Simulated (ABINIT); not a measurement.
Al2O3 (R-3), treated twice.

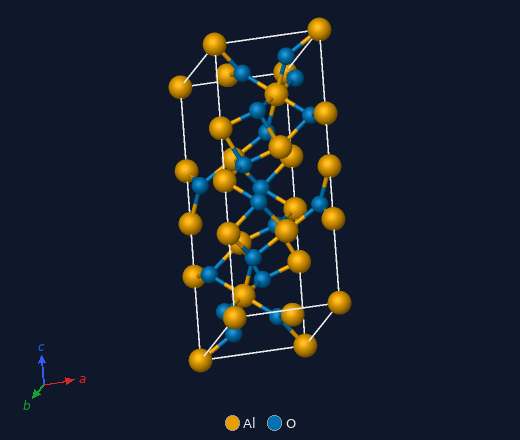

The structure (aluminium orange, oxygen blue). Bonds to atoms that aren't drawn are left out. Some periodic images of atoms are drawn too.

The structure is trigonal, space group R-3 (No. 148). The conventional cell has a = 4.798 Å, b = 4.798 Å, c = 13.388 Å, α = 90.00°, β = 90.00°, γ = 120.00°. Al has 6 O at 1.91 Å nearest. Al has 6 O at 1.92 Å nearest. Nearest to Al lie 6 O at 1.83 to 2.00 Å. Nearest to O lie 4 Al at 1.83 to 2.00 Å. Farther neighbours and most contacts between anions are not listed.

```
Al O
1.0
     2.39880    1.38495    4.46271
    -2.39880    1.38495    4.46271
     0.00000   -2.76990    4.46271
Al O
4 6
Cartesian
  0.0000 0.0000 0.0000
  0.0000 0.0000 6.6941
  0.0000 0.0000 9.2806
  0.0000 0.0000 4.1075
  0.6910 -1.2973 5.4640
  1.4690 -0.0502 7.9241
  -0.7780 -1.2471 7.9241
  0.7780 1.2471 5.4640
  -1.4690 0.0502 5.4640
  -0.6910 1.2973 7.9241
```

The cell and positions are those that the Materials Project relaxed with its own functionals (PBE, PBE+U or r2SCAN), kept fixed. This is not the form that Al2O3 usually takes at ambient conditions.

The first (ABINIT, G0W0 on LDA, norm-conserving files, 4×4×4 mesh, 63 bands, screening to 50.3 eV, Godby-Needs plasmon pole) moved the gap on the mesh from 6.03 eV to 8.68 eV.

Question: What gap does the second give (ABINIT, G0W0 on LDA, norm-conserving files, 4×4×4 mesh, 87 bands, screening to 68.6 eV, Godby-Needs plasmon pole)?

8.48 eV, that is −0.20 eV from the first. More bands and a higher cutoff deepen the correlation part, unequally for the two edges.

Wall times in the study that this comes from, which may hold more runs than are used here (ABINIT, LDA, Al2O3, 10 atoms, cutoff 36 Ha), all on 4 MPI ranks of Arm Neoverse V2, shared host:

| run | k-mesh | bands | screening cutoff | frequencies | wall time |
| --- | --- | --- | --- | --- | --- |
| SCF | 6×6×6 | – | – | – | 1.8 min |
| states at fixed density | 4×4×4 | 376 | – | – | 9.8 min |
| screening | 4×4×4 | 63 | 1.9 Ha | plasmon pole | 2.4 min |
| G0W0 self-energy | 4×4×4 | 63 | 1.9 Ha | plasmon pole | 16 s |
| screening | 4×4×4 | 87 | 2.5 Ha | plasmon pole | 3.8 min |
| G0W0 self-energy | 4×4×4 | 87 | 2.5 Ha | plasmon pole | 21 s |

Each time is that of one step. Some steps read the files of earlier runs, which need not all be listed here.

[Paths, hosts, dates, memory and timing lines, banners, echoed tables and standing remarks are left out of the program output.]

[Logs are printed without paths, hosts, clocks, repeated set-up lines and the standing remarks that a program may print on its own settings, such as how far it seeks lower states.]

[Runs of the session that timed out or met a known fault of the program may be left out.]

[Hosts, paths, dates, database ids (printed as entryN), source tags and the programs' standing remarks are cut or masked in the printed files.]

[G0W0 gaps are taken among the corrected bands and points alone; a level outside them can change the order at an edge.]

[Where the unnamed code stands beside ABINIT at settings called matched, ABINIT's density can come from a denser mesh and the files from another edition; pairs whose starting gaps differed by over 0.03 eV were left out, so agreement reads better than it is.]
